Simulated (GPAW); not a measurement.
**Energy-loss spectra of Mo at finite momentum**

What would EELS show for Mo at finite q?

Method: DFT, PBE, plane-wave PAW (GPAW data sets), scalar-relativistic, RPA, finite momentum transfer, in GPAW 26.7.0.

## (1) Starting point

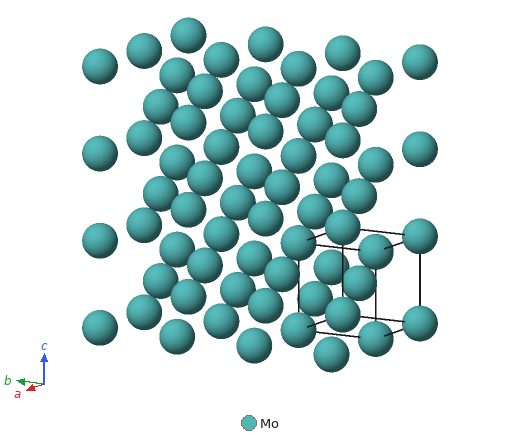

The cell as given, from a free direction (molybdenum teal). 2×3×3 cells are drawn. This picture shows the conventional cell, with its axes. Some periodic images of atoms are drawn too.

## (2) Ground state

The self-consistent density comes first; it also tells whether there is a gap, which decides the occupations and the need for a Drude term.

This step: DFT, PBE, plane-wave PAW (GPAW data sets), scalar-relativistic, ground state (GPAW 26.7.0).

Input file gs.py:

```python
from ase import Atoms
from ase.dft.bandgap import bandgap
from gpaw import GPAW, PW, FermiDirac

atoms = Atoms(['Mo'],
              cell=[[-1.573415000000, 1.573415000000, 1.573415000000],
                    [1.573415000000, -1.573415000000, 1.573415000000],
                    [1.573415000000, 1.573415000000, -1.573415000000]],
              scaled_positions=[[0.000000000000, 0.000000000000, 0.000000000000]],
              pbc=[True, True, True])
atoms.calc = GPAW(mode=PW(500), xc='PBE', kpts={'size': (12, 12, 12), 'gamma': True},
                  occupations=FermiDirac(0.05), maxiter=150, txt='gs.txt')
print('energy (eV)', atoms.get_potential_energy())
print('Fermi level (eV)', atoms.calc.get_fermi_level())
print('valence electrons', atoms.calc.get_number_of_electrons())
print('gap (eV)', bandgap(atoms.calc, output=None)[0])
print('direct gap (eV)', bandgap(atoms.calc, direct=True, output=None)[0])
atoms.calc.write('gs.gpw')
```

Started as:

```
> OMP_NUM_THREADS=1 python gs.py
```

Numbers of over 12 decimals in the logs are rounded to 6 here.

The program printed:

```text
__  _  _
 | _ |_)|_||  |
 |__||  | ||/\| - 26.7.0

Versions:
  Python: 3.12.14
  ASE:    3.29.0
  Numpy:  2.5.5
  Scipy:  1.18.1
  Libxc:  7.0.0

Input parameters:
  mode=PW(ecut=500.0),
  kpts=MonkhorstPack(size=(12, 12, 12), gamma=True),
  maxiter=150,
  occupations=Occupations(name='fermi-dirac', width=0.05, fixmagmom=False),
  xc=XC(name='PBE')

Diagonalizing LCAO Hamiltonian
Converting LCAO to pw mode

       Mo

[...]
| band index |      eig [eV] | occ [0-2] |
|          0 |       -47.746 |     2.000 |
|          1 |       -21.050 |     2.000 |
|          2 |       -21.050 |     2.000 |
[...]
|         11 |        39.789 |     0.000 |
|         12 |        39.789 |     0.000 |

No gap
No difference between direct/indirect transitions

--- standard output ---
energy (eV) -11.272317
Fermi level (eV) 13.528611
valence electrons 14.0
gap (eV) 0.0
direct gap (eV) 0.0
[key lines of the parts left out:]
Converged in 8 steps
Free energy:     -11.273539
dipole moment: (-5.886504, -5.886504, -5.886504)  # |e|*Ang
```

The job ended after 6.5 s (1 thread of Arm Neoverse V2, shared host; peak memory 0.13 GiB).

This step gave:

* energy: -11.27 eV
* Fermi energy: 13.53 eV
* electrons: 14

There are states at the Fermi level within the smearing, so the occupations stay smeared.

## (3) Bands for the response

The response needs many more empty bands than the density does.

This step: DFT, PBE, plane-wave PAW (GPAW data sets), scalar-relativistic, bands at fixed density (GPAW 26.7.0).

Input file nscf.py:

```python
from ase.dft.bandgap import bandgap
from gpaw import GPAW, FermiDirac

calc = GPAW('gs.gpw').fixed_density(kpts={'size': (21, 21, 21), 'gamma': True}, nbands=29, convergence={'bands': 23},
                                    occupations=FermiDirac(0.05), txt='nscf.txt')
print('gap (eV)', bandgap(calc, output=None)[0])
print('direct gap (eV)', bandgap(calc, direct=True, output=None)[0])
print('top band over the Fermi level (eV)', min(calc.get_eigenvalues(kpt=k)[22] for k in range(len(calc.get_ibz_k_points()))) - calc.get_fermi_level())
calc.write('full.gpw', mode='all')
```

Started as:

```
> OMP_NUM_THREADS=1 python nscf.py
```

The program printed:

```text
Diagonalizing LCAO Hamiltonian
Converting LCAO to pw mode
convergence criteria:
- Maximum integral of absolute [eigenst]ate change: 4e-08 eV^2 / valence electron
maximum number of iterations: 150

SCF iterations
|iter     |      energy | eigst |  dens |
|iter:   1||             | +3.21 |       |
|iter:   2||             | +1.09 |       |
|iter:   3||             | -1.25 |       |
|iter:   4||             | -3.04 |       |
|iter:   5||             | -5.09 |       |
|iter:   6||             | -6.55 |       |
|iter:   7||             | -7.86c|       |
SCF steps: 7
  __  _  _
 | _ |_)|_||  |
 |__||  | ||/\| - 26.7.0

Versions:
  Python: 3.12.14
  ASE:    3.29.0
  Numpy:  2.5.5
  Scipy:  1.18.1
  Libxc:  7.0.0

Input parameters:
  mode=PW(ecut=500.0),
  convergence={'bands': 23},
  gpts=array([15, 15, 15]),
  kpts=MonkhorstPack(size=(21, 21, 21), gamma=True),
  maxiter=150,
  nbands=29,
  occupations=Occupations(name='fermi-dirac', width=0.05, fixmagmom=False),
  parallel={},
  xc=XC(name='PBE')

--- standard output ---
gap (eV) 0.0
direct gap (eV) 0.0
top band over the Fermi level (eV) 42.432102
```

It took 37 s on 1 thread; peak memory 0.2 GiB.

## (4) Loss at finite momentum

At finite momentum transfer the loss function −Im 1/ε shows plasmons and single-particle transitions.

This step: DFT, PBE, plane-wave PAW (GPAW data sets), scalar-relativistic, RPA, finite momentum transfer (GPAW 26.7.0).

Input file eels.py:

```python
import numpy as np
from gpaw.response.df import DielectricFunction

df = DielectricFunction('full.gpw', frequencies={'type': 'nonlinear', 'domega0': 0.03, 'omega2': 8},
                        ecut=60,
                        eta=0.2,
                        nbands=23,
                        txt='df.txt')
for i, q_c in enumerate([[0.0476190476, 0.0000000000, 0.0000000000], [0.0952380952, 0.0000000000, 0.0000000000], [0.1428571429, 0.0000000000, 0.0000000000], [0.1904761905, 0.0000000000, 0.0000000000], [0.2380952381, 0.0000000000, 0.0000000000], [0.3333333333, 0.0000000000, 0.0000000000], [0.3809523810, 0.0000000000, 0.0000000000]]):
    df.get_eels_spectrum(xc='RPA', q_c=np.array(q_c), filename=f'eels_{i}.csv')
```

Started as:

```
> OMP_NUM_THREADS=1 python eels.py
```

The program printed:

```text
Using integrator: PointIntegrator
NonLinearFrequencyDescriptor(from 0.000 to 113.258 eV, 551 points)
Nonperiodic BCs:  [False False False]
Using integrator: PointIntegrator
NonLinearFrequencyDescriptor(from 0.000 to 113.258 eV, 551 points)
Nonperiodic BCs:  [False False False]
Using integrator: PointIntegrator

Calculating chi0 body with:
    Ground state adapter containing:
    Number of spins: 1
    Number of kpoints: 9261
    Number of irreducible kpoints: 286
    Number of completely occupied states: 6
    Number of partially occupied states: 9

    Linear response parametrization:
    q_c: [0.0476190476, 0.0, 0.0]
    Number of frequency points: 551
    Planewave cutoff: 60.0
    Number of bands: 23
    Number of planewaves: 15
    Broadening (eta): 0.2

Integrating chi0 body.

Symmetries of q_c:
    Direct symmetries (Uq -> q): 4
    Indirect symmetries (TUq -> q): 0
In total 4 allowed symmetries.

2541 groups of equivalent kpoints. 72.562358% reduction.

Integral kind: spectral function
```

It took 3 min on 1 thread; peak memory 0.19 GiB.

Read-outs, printed or worked out from the files:

```
centre of weight of the strongest loss peak in the window : 24.77 eV
```

The loss function −Im 1/ε(q,E) has structure finer than the step of the table below, so its rows give means over 2.5 eV, whole bins alone (the curve runs from 0 to 36 eV). Peaks (eV: height): q = 0.13 Å⁻¹ 10.88: 0.909, 24.50: 3.77; q = 0.27 Å⁻¹ 10.88: 0.844, 24.97: 3.26; q = 0.40 Å⁻¹ 11.10: 0.807, 24.04: 2.74; q = 0.54 Å⁻¹ 11.25: 0.755, 23.89: 2.60; q = 0.67 Å⁻¹ 11.48: 0.713, 23.89: 2.32.

The momentum lies along (0.00, 0.71, 0.71); sum at mesh points, not converged in k. The loss function −Im 1/ε(q,E) by energy loss; means over each step:

```csv
energy loss (eV),q = 0.13 Å⁻¹,q = 0.27 Å⁻¹,q = 0.40 Å⁻¹,q = 0.54 Å⁻¹,q = 0.67 Å⁻¹,q = 0.94 Å⁻¹,q = 1.08 Å⁻¹
2.5,0.0329,0.0285,0.0252,0.0252,0.0275,0.0338,0.0371
5.0,0.0400,0.0423,0.0464,0.0508,0.0555,0.0698,0.0783
7.5,0.0776,0.0805,0.0842,0.0877,0.0958,0.119,0.127
10.0,0.433,0.427,0.414,0.398,0.382,0.351,0.339
12.5,0.391,0.406,0.430,0.453,0.463,0.428,0.382
15.0,0.469,0.437,0.392,0.347,0.306,0.260,0.262
17.5,0.379,0.384,0.397,0.407,0.409,0.381,0.347
20.0,0.719,0.730,0.725,0.705,0.676,0.633,0.632
22.5,1.59,1.62,1.57,1.50,1.41,1.18,1.05
25.0,3.03,2.79,2.53,2.25,2.00,1.50,1.25
27.5,1.28,1.35,1.42,1.46,1.42,1.22,1.11
30.0,0.422,0.452,0.507,0.578,0.659,0.747,0.758
32.5,0.250,0.258,0.272,0.298,0.343,0.471,0.523
```

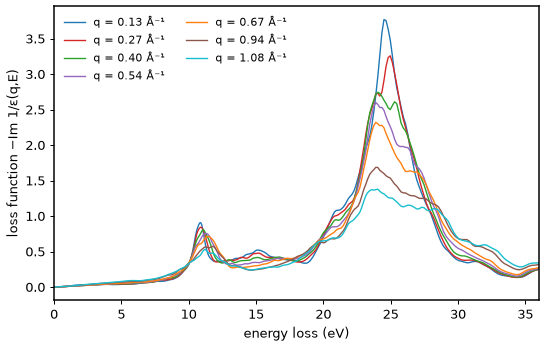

Loss function −Im 1/ε(q,E), plotted against energy loss.

## (5) Loss with ALDA

The adiabatic LDA kernel adds short-range exchange and correlation to the response; in crystals it binds no excitons.

This step: DFT, PBE, plane-wave PAW (GPAW data sets), scalar-relativistic, linear-response TDDFT with the ALDA kernel, finite momentum transfer (GPAW 26.7.0).

eels.py, as its differences from that of step 4:

```diff
@@ -9,2 +9,2 @@
 for i, q_c in enumerate([[0.0476190476, 0.0000000000, 0.0000000000], [0.0952380952, 0.0000000000, 0.0000000000], [0.1428571429, 0.0000000000, 0.0000000000], [0.1904761905, 0.0000000000, 0.0000000000], [0.2380952381, 0.0000000000, 0.0000000000], [0.3333333333, 0.0000000000, 0.0000000000], [0.3809523810, 0.0000000000, 0.0000000000]]):
-    df.get_eels_spectrum(xc='RPA', q_c=np.array(q_c), filename=f'eels_{i}.csv')
+    df.get_eels_spectrum(xc='ALDA', q_c=np.array(q_c), filename=f'eels_{i}.csv')
```

Started as:

```
> OMP_NUM_THREADS=1 python eels.py
```

The program printed:

```text
Using integrator: PointIntegrator
NonLinearFrequencyDescriptor(from 0.000 to 113.258 eV, 551 points)
Nonperiodic BCs:  [False False False]
Using integrator: PointIntegrator
NonLinearFrequencyDescriptor(from 0.000 to 113.258 eV, 551 points)
Nonperiodic BCs:  [False False False]
Using integrator: PointIntegrator

Calculating chi0 body with:
    Ground state adapter containing:
    Number of spins: 1
    Number of kpoints: 9261
    Number of irreducible kpoints: 286
    Number of completely occupied states: 6
    Number of partially occupied states: 9

    Linear response parametrization:
    q_c: [0.0476190476, 0.0, 0.0]
    Number of frequency points: 551
    Planewave cutoff: 60.0
    Number of bands: 23
    Number of planewaves: 15
    Broadening (eta): 0.2

Integrating chi0 body.

Symmetries of q_c:
    Direct symmetries (Uq -> q): 4
    Indirect symmetries (TUq -> q): 0
In total 4 allowed symmetries.

2541 groups of equivalent kpoints. 72.562358% reduction.

Integral kind: spectral function
```

It took 3 min on 1 thread; peak memory 0.31 GiB.

This step gave:

```
centre of weight of the strongest loss peak in the window : 24.63 eV
```

The loss function −Im 1/ε(q,E) has structure finer than the step of the table below, so its rows give means over 2.5 eV, whole bins alone (the curve runs from 0 to 36 eV). Peaks (eV: height): q = 0.13 Å⁻¹ 10.88: 0.912, 24.50: 3.62; q = 0.27 Å⁻¹ 10.88: 0.853, 24.81: 3.08; q = 0.40 Å⁻¹ 11.03: 0.820, 23.89: 2.68; q = 0.54 Å⁻¹ 11.25: 0.774, 23.89: 2.59; q = 0.67 Å⁻¹ 11.40: 0.738, 23.89: 2.35.

The momentum lies along (0.00, 0.71, 0.71); sum at mesh points, not converged in k. The loss function −Im 1/ε(q,E) by energy loss; means over each step:

```csv
energy loss (eV),q = 0.13 Å⁻¹,q = 0.27 Å⁻¹,q = 0.40 Å⁻¹,q = 0.54 Å⁻¹,q = 0.67 Å⁻¹,q = 0.94 Å⁻¹,q = 1.08 Å⁻¹
2.5,0.0328,0.0286,0.0255,0.0258,0.0285,0.0357,0.0396
5.0,0.0398,0.0423,0.0467,0.0515,0.0569,0.0740,0.0849
7.5,0.0775,0.0807,0.0851,0.0896,0.0993,0.129,0.140
10.0,0.437,0.434,0.425,0.414,0.404,0.383,0.376
12.5,0.395,0.410,0.435,0.459,0.471,0.445,0.403
15.0,0.473,0.442,0.398,0.355,0.317,0.275,0.282
17.5,0.372,0.380,0.396,0.412,0.422,0.411,0.384
20.0,0.730,0.745,0.747,0.734,0.714,0.689,0.701
22.5,1.63,1.67,1.65,1.59,1.52,1.30,1.16
25.0,2.84,2.63,2.39,2.14,1.92,1.48,1.26
27.5,1.17,1.22,1.29,1.33,1.29,1.14,1.05
30.0,0.388,0.411,0.454,0.510,0.578,0.659,0.677
32.5,0.231,0.237,0.245,0.264,0.299,0.405,0.453
```

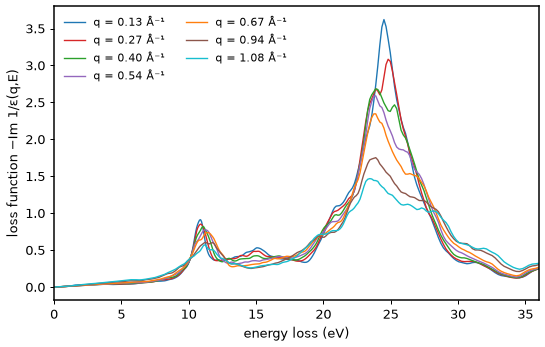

Loss function −Im 1/ε(q,E), plotted against energy loss.

The centre of weight of the strongest loss peak goes from 24.8 to 24.6 eV, at about the same cost with the bands' step included (this step alone took 3 min, against 3 min).

## (6) Results

* centre of weight of the strongest loss peak in the window (loss at finite momentum, q = 0.13 per Å): 24.8 eV
* centre of weight of the strongest loss peak in the window (loss with ALDA, q = 0.13 per Å): 24.6 eV

**Reading.** The centre of weight of the loss peak changes by under 1 % in “loss with ALDA”. At q = 0.13 Å⁻¹ the loss function has distinct maxima near 10.9 eV, 15.1 eV and 24.6 eV. Loss at finite momentum: the centre of weight of the main loss peak, taken over the points above half height, moves from 24.8 eV at q = 0.13 Å⁻¹ to 24.9 eV at 0.67 Å⁻¹. Loss with ALDA: the centre of weight of the main loss peak, taken over the points above half height, moves from 24.6 eV at q = 0.13 Å⁻¹ to 24.7 eV at 0.94 Å⁻¹. Heights and fine structure depend on the k-mesh and the broadening typed. The window ends at 36 eV, and stronger loss can lie above it. 

[Machine, clock and banner lines and Python warnings are left out of the logs.]

[Logs are printed without paths, hosts, clocks, repeated set-up lines and the standing remarks that a program may print on its own settings, such as how far it seeks lower states.]

[Hosts, paths, dates, database ids (printed as entryN), source tags and the programs' standing remarks are cut or masked in the printed files.]
